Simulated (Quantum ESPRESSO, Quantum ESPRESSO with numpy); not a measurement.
# What limits the mobility in Ca2Ge, part 2 of 2

Aim: how strongly do carriers in Ca2Ge couple to the lattice, and what mobility can be expected? The cell was relaxed beforehand at this level; its volume lies 7.2 % under that of the starting entry.

Quantum ESPRESSO 7.5; DFT LDA, scalar-relativistic, plane waves, PseudoDojo norm-conserving pseudopotentials.

So far. Step 3 (Effective masses): The refined gap is 0.449 eV, within a few meV of the value on the ground-state mesh. Step 4 (Deformation potentials): One per cent more volume, by uniform scaling, moves the gap of 0.45 eV by +15 meV.

### Step 8. Polaron and mobility models

The masses and dielectric data now enter closed formulas: Feynman's polaron for polar coupling, and, with the potentials and the stiffness, relaxation times for acoustic, polar and impurity scattering.

This step: DFT LDA, scalar-relativistic, plane waves, PseudoDojo norm-conserving pseudopotentials (Quantum ESPRESSO with numpy post-processing).

This step gave:

* electron hydrogenic level: 10.5 meV, effective-mass donor or acceptor, conductivity mass and static constant
* electron bohr radius: 30.8 Å
* hole hydrogenic level: 31.2 meV, effective-mass donor or acceptor, conductivity mass and static constant
* hole bohr radius: 10.3 Å
* Fröhlich estimate of the gap shift: -32.2 meV, zero-point, weak-coupling estimate
* Wannier exciton binding: 18.9, 7.84 meV, with eps_inf and with eps_static

Parabolic valleys; elastic rates added, polar scattering with in-scattering (Rode's ladder). Electrons at 300 K, model:

| n = N_ionised (cm^-3) | mobility (cm²/Vs) | \|S\| (uV/K) | conductivity (S/cm) | power factor (uW/cm K²) |
| --- | --- | --- | --- | --- |
| 1.00e15 | 271 | 1048 | 0.0434 | 0.0476 |
| 1.00e16 | 269 | 850 | 0.431 | 0.311 |
| 1.00e17 | 259 | 656 | 4.15 | 1.79 |
| 1.00e18 | 228 | 469 | 36.6 | 8.06 |
| 1.00e19 | 188 | 287 | 301 | 24.8 |
| 1.00e20 | 166 | 120 | 2660 | 38.3 |

Isotropic Froehlich model, one effective LO mode; binding, v, w, mass and radius near 0 K, while the mobility takes v and w at 300 K. Polarons, by row:

| carrier | Froehlich alpha | alpha hw (meV) | Feynman binding energy (meV) | v | w | model mass v²/w² (band masses) | radius (Å) | Hellwarth mobility at 300 K (cm²/Vs) |
| --- | --- | --- | --- | --- | --- | --- | --- | --- |
| electron | 0.356 | 9.06 | 9.14 | 2.98 | 2.9 | 1.06 | 84.2 | 258 |
| hole | 0.908 | 23.1 | 23.5 | 3.05 | 2.83 | 1.16 | 20.5 | 30.9 |

300 K, model. The mobility, electron, mobility by carriers:

| carriers (cm^-3) | mobility, electron, mobility (cm²/Vs) |
| --- | --- |
| 1.0e15 | 271 |
| 1.0e16 | 269 |
| 1.0e17 | 259 |
| 1.0e18 | 228 |
| 1.0e19 | 188 |
| 1.0e20 | 166 |

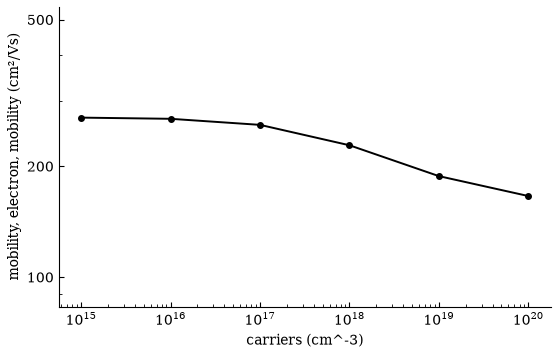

Mobility, electron, mobility against carriers.

Models at n = N_ionised = 1e16 cm^-3; no intervalley or optical deformation scattering. Table of electron mobility by temperature; values in cm²/Vs:

| temperature (K) | Hellwarth polaron | acoustic | polar optical | impurity | total |
| --- | --- | --- | --- | --- | --- |
| 100 | 1170 | 15600 | 3110 | 43400 | 2140 |
| 150 | 555 | 8470 | 964 | 70400 | 809 |
| 200 | 382 | 5500 | 530 | 1.0e5 | 469 |
| 300 | 258 | 3000 | 301 | 1.7e5 | 269 |
| 400 | 207 | 1950 | 231 | 2.4e5 | 202 |
| 500 | 178 | 1390 | 197 | 3.2e5 | 167 |
| 700 | 146 | 840 | 162 | 4.9e5 | 129 |

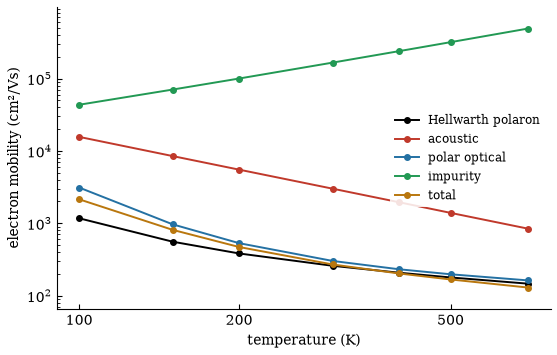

Electron mobility, plotted against temperature.

Models at n = N_ionised = 1e16 cm^-3; no intervalley or optical deformation scattering. The hole mobility, Hellwarth polaron by temperature:

| temperature (K) | hole mobility, Hellwarth polaron (cm²/Vs) |
| --- | --- |
| 100 | 137 |
| 150 | 65.2 |
| 200 | 45.2 |
| 300 | 30.9 |
| 400 | 25 |
| 500 | 21.7 |
| 700 | 17.9 |

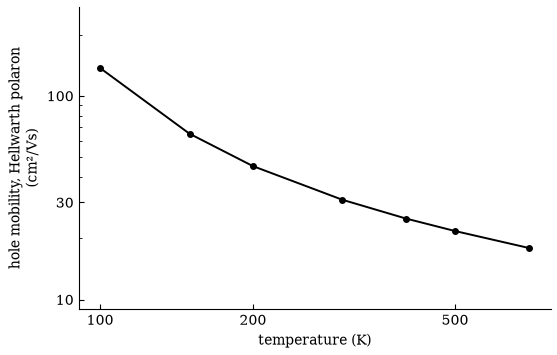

Hole mobility, Hellwarth polaron, plotted against temperature.

Formulas: α = (e²/4πε₀ħ)(1/ε∞ − 1/ε₀)√(m/2ħω) with the density-of-states mass of one valley; Feynman's variational v and w at temperature (Ōsaka), with Hellwarth's mobility on the conductivity mass; acoustic rate ∝ D² kT g(E)/C; Brooks–Herring impurities; elastic rates added at each energy, and the polar term solved with its in-scattering on Rode's ladder of energies E ± ħω; hydrogenic level 13.6 eV · m/ε₀² on the conductivity mass. The relaxation-time rows were computed again from the same inputs, since a first pass had left out the in-scattering and read low.

The models took:

| Item | Value |
| --- | --- |
| masses from | DFT LDA, scalar-relativistic, plane waves, PseudoDojo norm-conserving pseudopotentials  |
| coupling from | DFT LDA, scalar-relativistic, plane waves, PseudoDojo norm-conserving pseudopotentials  |
| ε∞ | 14.40  |
| ε static | 22.35  |
| LO energy | 25.43 meV, effective (Hellwarth-Biaggio B) |
| longitudinal modulus | 76.9 GPa |
| potential reference | deepest semicore band  |
| electron DOS mass | 0.39 m_e, one valley and band |
| electron conductivity mass | 0.385 m_e |
| electron valleys or bands | 3  |
| electron deformation potential | 4.09 eV (0.5 at least) |
| hole DOS mass | 2.53 m_e, one valley and band |
| hole conductivity mass | 1.15 m_e |
| hole valleys or bands | 6  |

### Step 9. Outcome

- electron polaron: α = 0.356, binding 9.14 meV, Hellwarth mobility (polar modes) 258 cm²/Vs at 300 K
- hole polaron: α = 0.908, binding 23.5 meV, Hellwarth mobility (polar modes) 30.9 cm²/Vs at 300 K
- electron mobility, model, 300 K, 1e17 cm⁻³: 259 cm²/Vs
- electron hydrogenic level: 10.5 meV, effective-mass donor or acceptor, conductivity mass and static constant
- electron bohr radius: 30.8 Å
- hole hydrogenic level: 31.2 meV, effective-mass donor or acceptor, conductivity mass and static constant
- hole bohr radius: 10.3 Å
- Fröhlich estimate of the gap shift: -32.2 meV, zero-point, weak-coupling estimate
- Wannier exciton binding: 18.9, 7.84 meV, with eps_inf and with eps_static

In words: The relaxation-time mobilities include in-scattering, computed again from the inputs after a first pass without it. Both carriers couple weakly to the polar modes (α under 1), and a band picture holds. No relaxation-time mobility is given for the hole: the model takes no shear part into its acoustic potential for this edge. The continuum model cannot tell whether a carrier traps itself on a few atoms, as holes do in many halides and oxides. With so small a gap the lightly doped rows ignore the carriers excited across it. Two models stand side by side: the polaron model dresses the carrier and counts polar modes alone, while the relaxation-time model keeps the bare mass and adds acoustic and impurity scattering, so their mobilities need not agree. Hellwarth's formula also reads low where kT is well under the phonon energy, by about 3kT/2ħω. For electrons at 300 K and 1e16 cm⁻³ the polar optical scattering limits the model's mobility. These are closed-form models on parabolic, isotropic bands, good for trends. They leave out intervalley, optical deformation and piezoelectric scattering, so where polar coupling is weak the mobilities can be several times too high, for holes up to ten times. Semilocal functionals usually give gaps that are too small, and light masses that are too light along with them. Spin–orbit coupling is left out, which can shift and split bands of the heavier elements.

Wall times in the study that this comes from, which may hold more runs than are used here (LDA, Ca2Ge, 3 atoms, cutoff 78 Ry), on shared hosts:

| program | run | k-mesh | hardware | runs | wall time |
| --- | --- | --- | --- | --- | --- |
| Quantum ESPRESSO's pw.x | SCF | 8×8×8 | 4 MPI ranks of Arm Neoverse V2 | 1 | 30 s |
| Quantum ESPRESSO's pw.x | bands at fixed density | – | 4 MPI ranks of Arm Neoverse V2 | 1 | 2.2 min |
| Quantum ESPRESSO's ph.x | phonons by linear response | 8×8×8 | 4 MPI ranks of Arm Neoverse V2 | 1 | 12 min |
| Quantum ESPRESSO's dynmat.x | zone-centre modes, IR and Raman | 8×8×8 | 1 thread of Arm Neoverse V2 | 2 | 0.47 s each |

Each time is that of one step. Some steps read the files of earlier runs, which need not all be listed here.

[Hosts, paths, dates, database ids (printed as entryN), source tags and the programs' standing remarks are cut or masked in the printed files.]
